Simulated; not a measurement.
# Magnetic order in a calculation of EuNiSi₃

EuNiSi₃ in the tetragonal space group I4mm. Collinear spins, LDA+U. Arrows show the moments; their direction in space is only a way to draw them. Other atoms are drawn small. Thin lines mark a cell that repeats in the calculation.

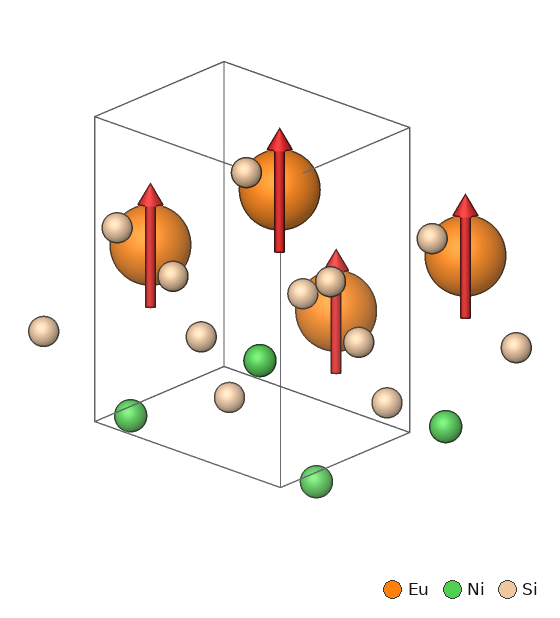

The Eu atoms carry 6.81 μB each, as the program attributes them to the atoms. The cell that ran holds one such atom, so the moments of all Eu atoms are parallel by construction. Whether this order is the lowest in energy takes runs of other orders to tell.

The run (SCF and magnetic anisotropy, from a saved state, LDA+U, spin-polarised, EuSi3Ni, 5 atoms, k-mesh 12×12×12, cutoff 420 eV) took 6 min on 4 threads of Arm Neoverse V1, shared host. The earlier runs whose files it reads are not counted.
